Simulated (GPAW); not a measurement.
## GeS2 (P4_2/nmc): G0W0 on several meshes in GPAW

How does the mesh move the gap of GeS2 (P4_2/nmc)?

Program: GPAW 26.7.0. Level of theory: LDA and many-body steps on it, plane waves. Results are calculated unless marked as measured.

## Step 1: Set-up

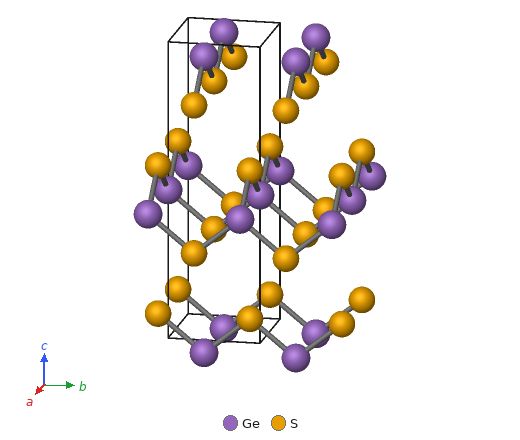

Start, viewed slightly off an axis; germanium purple, sulfur orange. 2×2×1 cells are drawn. Some periodic images of atoms are drawn too.

Structure file:

```
Ge S
1.0
     3.48735    0.00000    0.00000
     0.00000    3.48735    0.00000
     0.00000    0.00000   11.38043
Ge S
2 4
Direct
  0.00000 0.00000 0.50000
  0.50000 0.50000 0.00000
  0.00000 0.50000 0.87654
  0.00000 0.50000 0.37654
  0.50000 0.00000 0.62346
  0.50000 0.00000 0.12346
```

The cell and positions are those that the Materials Project relaxed with its own functionals (PBE, PBE+U or r2SCAN), kept fixed.

## Step 2: Empty states on the mesh, 4×4×1 mesh, 475 bands

This step: GPAW 26.7.0; DFT, LDA, plane waves, PAW.

The sums over transitions need many empty states on a uniform mesh; this step solves for them.

run.py

```python
import json
import numpy as np
from gpaw.mpi import world
from gpaw import GPAW

calc = GPAW('gs.gpw').fixed_density(kpts={'size': (4, 4, 1), 'gamma': True},
    parallel={'domain': 1, 'band': 1},
    txt='nscf.txt')
calc.diagonalize_full_hamiltonian(nbands=475)
calc.write('full.gpw', mode='all')
res = {}
kpts = calc.get_ibz_k_points()
res['kpts'] = kpts
res['eigenvalues'] = [calc.get_eigenvalues(kpt=k) for k in range(len(kpts))]
res['n_electrons'] = calc.get_number_of_electrons()

if world.rank == 0:
    with open('result.json', 'w') as f:
        json.dump(res, f, default=lambda x: x.tolist())
```

Launch:

```bash
$ mpirun -n 4 gpaw python run.py
```

Numbers of over 12 decimals in the logs are rounded to 6 here.

Output:

```text
Diagonalizing LCAO Hamiltonian
Converting LCAO to pw mode
convergence criteria:
- Maximum integral of absolute [eigenst]ate change: 4e-08 eV^2 / valence electron
maximum number of iterations: 100

SCF iterations
|iter     |     time |      energy | eigst |  dens |
|iter:   1|  |             | +0.55 |       |
|iter:   2|  |             | -1.10 |       |
|iter:   3|  |             | -2.40 |       |
[...]
|iter:   8|  |             | -6.15 |       |
|iter:   9|  |             | -6.83 |       |
|iter:  10|  |             | -7.42c|       |
SCF steps: 10
  __  _  _
 | _ |_)|_||  |
 |__||  | ||/\| - 26.7.0

Input parameters:
  mode=PW(ecut=450.000000),
  convergence={'density': 1e-06, 'bands': -3},
  gpts=array([18, 18, 56]),
  kpts=MonkhorstPack(size=(4, 4, 1), gamma=True),
  maxiter=100,
  nbands=25,
  occupations=Occupations(name='fermi-dirac', width=0.001, fixmagmom=False),
  parallel={'domain': 1, 'band': 1},
  xc=XC(name='LDA')
Matrix size: 2999x2999
# Writing to full.gpw (mode='all')
  [... matrices ...]

timing:  # [seconds]
  Total: 42.298  # ━━━━━━━━━━━━━━━━━━━━━━━━━━━━━━━━━━━━━━━━━━━━━━━━━━━━━━━━━━
```

It took 46 s on 4 MPI ranks of Arm Neoverse V2, shared host; peak memory 3 GiB.

This step gave:

```yaml
gap: 0.9066 eV
k_of_the_valence_top: 0.5, 0, 0
k_of_the_conduction_bottom: 0, 0, 0
least_direct_gap: 1.163 eV
k_points_computed: 6
lowest_point_of_the_top_converged_band_above_the_valence_top: 119.0080 eV
```

On this mesh the gap is 0.907 eV.

## Step 3: 4×4×1

G0W0 replaces the xc potential by the self-energy, built once from these orbitals. Only a window of levels is corrected, while the sums run over the empty bands that the input names.

This step: G0W0 on LDA, plane waves, PAW.

run.py

```python
import json
import numpy as np
from gpaw.mpi import world
from gpaw.response.g0w0 import G0W0

gw = G0W0('full.gpw',
    filename='gw',
    kpts=[0, 3],
    bands=(14, 18),
    ecut=39,
    nbands=76,
    integrate_gamma='WS',
    ppa=True)
gw.calculate()
res = {mode: {k: v for k, v in r.items() if k != 'sigma_eskwn'}
       for mode, r in gw.all_results.items()}

if world.rank == 0:
    with open('result.json', 'w') as f:
        json.dump(res, f, default=lambda x: x.tolist())
```

Launch:

```bash
$ mpirun -n 4 gpaw python run.py
```

Output:

```text
Using integrator: PointIntegrator
FrequencyGridDescriptor(from 0.000+0.000j to 0.000+27.211j eV, 2 points)
Nonperiodic BCs:  [False False False]
Using integrator: PointIntegrator
FrequencyGridDescriptor(from 0.000+0.000j to 0.000+27.211j eV, 2 points)
Nonperiodic BCs:  [False False False]
  ___  _ _ _
 |   || | | |
 | | || | | |
 |__ ||_____|
 |___|

BZ k-points: Symmetries present (total): 8

  [... matrices ...]
16 k-points: 4 x 4 x 1 Monkhorst-Pack grid + [1/8,1/8,0.000000]
6 k-points in the irreducible part of the Brillouin zone
       k-points in crystal coordinates                weights
   0:     0.00000000    0.00000000    0.00000000          1/16
   1:     0.25000000    0.00000000    0.00000000          4/16
   2:     0.25000000    0.25000000    0.00000000          4/16
   3:     0.50000000    0.00000000    0.00000000          2/16
   4:     0.50000000    0.25000000    0.00000000          4/16
   5:     0.50000000    0.50000000    0.00000000          1/16

Distributing spins, k-points and bands (1 x 2 x 4) over 4 processes
Number of blocks: 1

Quasi particle states:
k-points (IBZ indices): [0, 3]
Band range: (14, 18)
  [... matrices ...]
Computational parameters:
Plane wave cut-off: 39 eV
Number of bands: 76
Coulomb cutoff: None
Broadening: 0.1 eV

fxc modes: GW
Kernel: RPA
Using Godby-Needs plasmon-pole approximation:
  Fitting energy: i*E0, E0 = 1.000 Hartree
Summing all q:

Calculating screened Coulomb potential
No Coulomb truncation
FrequencyGridDescriptor(from 0.000+0.000j to 0.000+27.211j eV, 2 points)
Removing empty qpoint cache files...

Calculating chi0 body with:
    Ground state adapter containing:
    Number of spins: 1
    Number of kpoints: 16
    Number of irreducible kpoints: 6
    Number of completely occupied states: 16
    Number of partially occupied states: 16
    Occupied states memory: 4.4296875 M / cpu

    Linear response parametrization:
    q_c: [0.0, 0.0, 0.0]
    Number of frequency points: 2
    Planewave cutoff: 39.0
    Number of bands: 76
    Number of planewaves: 75
    Broadening (eta): 1e-06
    comm.size: 4
    kncomm.size: 4
    blockcomm.size: 1

    Memory estimate of potentially large arrays:
        chi0_wGG: 0.171661 M / cpu
Integrating chi0 body.

Symmetries of q_c:
    Direct symmetries (Uq -> q): 8
    Indirect symmetries (TUq -> q): 8
In total 16 allowed symmetries.

  [... matrices ...]
6 groups of equivalent kpoints. 62.5% reduction.

Integral kind: response function
Integrating chi0 head and wings.

Symmetries of q_c:
    Direct symmetries (Uq -> q): 8
    Indirect symmetries (TUq -> q): 8
In total 16 allowed symmetries.

  [... matrices ...]
6 groups of equivalent kpoints. 62.5% reduction.

Integral kind: response function wings

Calculating chi0 body with:
    Ground state adapter containing:
    Number of spins: 1
    Number of kpoints: 16
    Number of irreducible kpoints: 6
    Number of completely occupied states: 16
    Number of partially occupied states: 16
    Occupied states memory: 4.4296875 M / cpu

    Linear response parametrization:
[... the further q-points ...]

Results:
f:      Occupation numbers
eps:     KS-eigenvalues [eV]
vxc:     KS vxc [eV]
exx:     Exact exchange [eV]
sigma:   Self-energies [eV]
dsigma:  Self-energy derivatives
Z:       Renormalization factors
qp:      QP-energies [eV]

k-point 0 (0): (0.000, 0.000, 0.000)                GW
band       f     eps     vxc     exx   sigma  dsigma       Z      qp
                                                                   GW
  14   1.000   3.476 -15.788 -18.566   2.827  -0.278   0.783   3.514
  15   1.000   3.476 -15.788 -18.566   2.827  -0.278   0.783   3.514
  16   0.000   4.638 -15.261 -10.570  -2.868  -0.238   0.808   6.111
  17   0.000   5.407 -12.498  -7.745  -3.208  -0.225   0.816   6.668

k-point 1 (3): (0.500, 0.000, 0.000)                GW
band       f     eps     vxc     exx   sigma  dsigma       Z      qp
                                                                   GW
  14   1.000   3.732 -15.769 -18.763   3.010  -0.279   0.782   3.744
  15   1.000   3.732 -15.769 -18.763   3.010  -0.279   0.782   3.744
  16   0.000   5.219 -15.231 -10.447  -2.900  -0.241   0.805   6.736
  17   0.000   5.219 -15.231 -10.447  -2.900  -0.241   0.805   6.736
```

Run time: 9.4 s. Hardware: 4 MPI ranks; peak memory 1.1 GiB.

This step gave:

| Quantity | Value |
| --- | --- |
| G0W0 gap on the points computed | 2.366 eV |
| least direct G0W0 gap on the computed points | 2.596 eV |
| Z at the valence top | 0.7816 |
| Z at the conduction bottom | 0.8078 |
| starting gap on the mesh | 0.9066 eV |
| k of the valence top | 0.5, 0, 0 |
| k of the conduction bottom | 0, 0, 0 |

The gap on the mesh goes from 0.91 eV to 2.37 eV, a correction of +1.46 eV.

## Step 4: Empty states on the mesh, 6×6×2 mesh, 86 bands

This step: DFT, LDA, plane waves, PAW.

run.py

```python
import json
import numpy as np
from gpaw.mpi import world
from gpaw import GPAW

calc = GPAW('gs.gpw').fixed_density(kpts={'size': (6, 6, 2), 'gamma': True},
    nbands=100,
    convergence={'bands': 86},
    txt='nscf.txt')
calc.write('full.gpw', mode='all')
res = {}
kpts = calc.get_ibz_k_points()
res['kpts'] = kpts
res['eigenvalues'] = [calc.get_eigenvalues(kpt=k) for k in range(len(kpts))]
res['n_electrons'] = calc.get_number_of_electrons()

if world.rank == 0:
    with open('result.json', 'w') as f:
        json.dump(res, f, default=lambda x: x.tolist())
```

Launch:

```bash
$ mpirun -n 4 gpaw python run.py
```

Output:

```text
Diagonalizing LCAO Hamiltonian
Converting LCAO to pw mode
convergence criteria:
- Maximum integral of absolute [eigenst]ate change: 4e-08 eV^2 / valence electron
maximum number of iterations: 100

SCF iterations
|iter     |     time |      energy | eigst |  dens |
|iter:   1|  |             | +3.72 |       |
|iter:   2|  |             | +2.52 |       |
|iter:   3|  |             | +1.41 |       |
[...]
|iter:  11|  |             | -6.43 |       |
|iter:  12|  |             | -7.02 |       |
|iter:  13|  |             | -7.62c|       |
SCF steps: 13
  __  _  _
 | _ |_)|_||  |
 |__||  | ||/\| - 26.7.0

Input parameters:
  mode=PW(ecut=450.000000),
  convergence={'bands': 86},
  gpts=array([18, 18, 56]),
  kpts=MonkhorstPack(size=(6, 6, 2), gamma=True),
  maxiter=100,
  nbands=100,
  occupations=Occupations(name='fermi-dirac', width=0.001, fixmagmom=False),
  parallel={},
  xc=XC(name='LDA')
# Writing to full.gpw (mode='all')
  [... matrices ...]

timing:  # [seconds]
  Total: 0.044  # ━━━━━━━━━━━━━━━━━━━━━━━━━━━━━━━━━━━━━━━━━━━━━━━━━━━━━━━━━━━
```

Elapsed: 31 s, on 4 MPI ranks; peak memory 0.89 GiB; 2 min of CPU time.

This step gave:

| Property | Result |
| --- | --- |
| gap | 0.9066 eV |
| k of the valence top | 0.5, 0, 0 |
| k of the conduction bottom | 0, 0, 0 |
| least direct gap | 1.163 eV |
| k points computed | 20 |
| lowest point of the top converged band, above the valence top | 29.32 eV |

On this mesh the gap is 0.907 eV.

## Step 5: 6×6×2

This step: G0W0 on LDA, plane waves, PAW.

run.py

```python
import json
import numpy as np
from gpaw.mpi import world
from gpaw.response.g0w0 import G0W0

gw = G0W0('full.gpw',
    filename='gw',
    kpts=[0, 12],
    bands=(14, 18),
    ecut=39,
    nbands=76,
    integrate_gamma='WS',
    ppa=True)
gw.calculate()
res = {mode: {k: v for k, v in r.items() if k != 'sigma_eskwn'}
       for mode, r in gw.all_results.items()}

if world.rank == 0:
    with open('result.json', 'w') as f:
        json.dump(res, f, default=lambda x: x.tolist())
```

Launch:

```bash
$ mpirun -n 4 gpaw python run.py
```

Output:

```text
Using integrator: PointIntegrator
FrequencyGridDescriptor(from 0.000+0.000j to 0.000+27.211j eV, 2 points)
Nonperiodic BCs:  [False False False]
Using integrator: PointIntegrator
FrequencyGridDescriptor(from 0.000+0.000j to 0.000+27.211j eV, 2 points)
Nonperiodic BCs:  [False False False]
  ___  _ _ _
 |   || | | |
 | | || | | |
 |__ ||_____|
 |___|

BZ k-points: Symmetries present (total): 8

  [... matrices ...]
72 k-points: 6 x 6 x 2 Monkhorst-Pack grid + [1/12,1/12,1/4]
20 k-points in the irreducible part of the Brillouin zone
       k-points in crystal coordinates                weights
   0:     0.00000000    0.00000000    0.00000000          1/72
   1:     0.00000000    0.00000000    0.50000000          1/72
   2:     0.16666667    0.00000000    0.00000000          4/72
[...]
9:     0.33333333    0.16666667    0.50000000          8/72
          ...
  19:     0.50000000    0.50000000    0.50000000          1/72

Distributing spins, k-points and bands (1 x 2 x 4) over 4 processes
Number of blocks: 1

Quasi particle states:
k-points (IBZ indices): [0, 12]
Band range: (14, 18)
  [... matrices ...]
Computational parameters:
Plane wave cut-off: 39 eV
Number of bands: 76
Coulomb cutoff: None
Broadening: 0.1 eV

fxc modes: GW
Kernel: RPA
Using Godby-Needs plasmon-pole approximation:
  Fitting energy: i*E0, E0 = 1.000 Hartree
Summing all q:

Calculating screened Coulomb potential
No Coulomb truncation
FrequencyGridDescriptor(from 0.000+0.000j to 0.000+27.211j eV, 2 points)
Removing empty qpoint cache files...

Calculating chi0 body with:
    Ground state adapter containing:
    Number of spins: 1
    Number of kpoints: 72
    Number of irreducible kpoints: 20
    Number of completely occupied states: 16
    Number of partially occupied states: 16
[...]
q_c: [1.3877787807814457e-17, 1.3877787807814457e-17, 0.0]
    Number of frequency points: 2
    Planewave cutoff: 39.0
    Number of bands: 76
    Number of planewaves: 75
    Broadening (eta): 1e-06
    comm.size: 4
    kncomm.size: 4
    blockcomm.size: 1

    Memory estimate of potentially large arrays:
        chi0_wGG: 0.171661 M / cpu
Integrating chi0 body.

Symmetries of q_c:
    Direct symmetries (Uq -> q): 8
    Indirect symmetries (TUq -> q): 8
In total 16 allowed symmetries.

  [... matrices ...]
20 groups of equivalent kpoints. 72.222222% reduction.

Integral kind: response function
Integrating chi0 head and wings.

Symmetries of q_c:
    Direct symmetries (Uq -> q): 8
    Indirect symmetries (TUq -> q): 8
In total 16 allowed symmetries.

  [... matrices ...]
20 groups of equivalent kpoints. 72.222222% reduction.

Integral kind: response function wings

Calculating chi0 body with:
    Ground state adapter containing:
    Number of spins: 1
    Number of kpoints: 72
    Number of irreducible kpoints: 20
    Number of completely occupied states: 16
    Number of partially occupied states: 16
[... the further q-points ...]

Results:
f:      Occupation numbers
eps:     KS-eigenvalues [eV]
vxc:     KS vxc [eV]
exx:     Exact exchange [eV]
sigma:   Self-energies [eV]
dsigma:  Self-energy derivatives
Z:       Renormalization factors
qp:      QP-energies [eV]

k-point 0 (0): (0.000, 0.000, 0.000)                GW
band       f     eps     vxc     exx   sigma  dsigma       Z      qp
                                                                   GW
  14   1.000   3.476 -15.788 -18.500   2.746  -0.276   0.784   3.502
  15   1.000   3.476 -15.788 -18.500   2.746  -0.276   0.784   3.502
  16   0.000   4.638 -15.261 -10.771  -2.684  -0.234   0.810   6.102
[...]
k-point 1 (12): (0.500, 0.000, 0.000)                GW
band       f     eps     vxc     exx   sigma  dsigma       Z      qp
                                                                   GW
[...]
16   0.000   5.219 -15.231 -10.557  -2.791  -0.239   0.807   6.739
  17   0.000   5.219 -15.231 -10.557  -2.791  -0.239   0.807   6.740
```

It took 64 s on 4 MPI ranks; peak memory 1.4 GiB; 4.3 min of CPU time.

This step gave:

```
G0W0 gap on the points computed              : 2.372 eV
least direct G0W0 gap on the computed points : 2.600 eV
Z at the valence top                         : 0.7826
Z at the conduction bottom                   : 0.8103
starting gap on the mesh                     : 0.9066 eV
k of the valence top                         : 0.5, 0, 0
k of the conduction bottom                   : 0, 0, 0
```

Against G0W0 in GPAW (4×4×1 mesh, 76 bands, screening to 39 eV, Godby-Needs plasmon pole), the gap moves by +0.006 eV.

## Step 6: Side by side

Times are wall times on 4 MPI ranks of Arm Neoverse V2, shared host, good to a factor of about two.

```csv
run,mesh,bands,screening cutoff (eV),DFT gap (eV),gap on the mesh (eV),direct (eV),time
4×4×1,4×4×1,76,39,0.907,2.366,2.596,9.4 s
6×6×2,6×6×2,76,39,0.907,2.372,2.600,64 s
```

## Step 7: Summary of results

* 4×4×1: 2.366 eV
* 6×6×2: 2.372 eV
* known limits: not at the basis limit; no spin-orbit coupling; coarse k mesh

In words: 6×6×2: +0.006 eV against 4×4×1. Bands and cutoff are finite, so the gap is not at the basis limit. The miss can reach some tenths of an eV and take either sign; the mesh is an error of its own. These stock PAW sets were not made for GW; the filled d or f shell of Ge lies in the frozen core, which bears on start and correction. In the G0W0 runs levels were corrected at 2 k points alone, so a gap called «on the mesh» is the least over those, and an edge elsewhere would be missed. The 4×4×1 mesh is coarse for this cell, which bears on the long-range parts of exchange and screening. Mesh or cutoff lie under what a gap needs, so these runs test behaviour and cost; their gaps are not to be quoted. The many-body steps are scalar-relativistic: spin-orbit coupling is not in them.

[Paths, hosts, dates, memory and timing lines, banners, echoed tables and standing remarks are left out of the program output.]

[Logs are printed without paths, hosts, clocks, repeated set-up lines and the standing remarks that a program may print on its own settings, such as how far it seeks lower states.]

[Runs of the session that timed out or met a known fault of the program may be left out.]

[Hosts, paths, dates, database ids (printed as entryN), source tags and the programs' standing remarks are cut or masked in the printed files.]
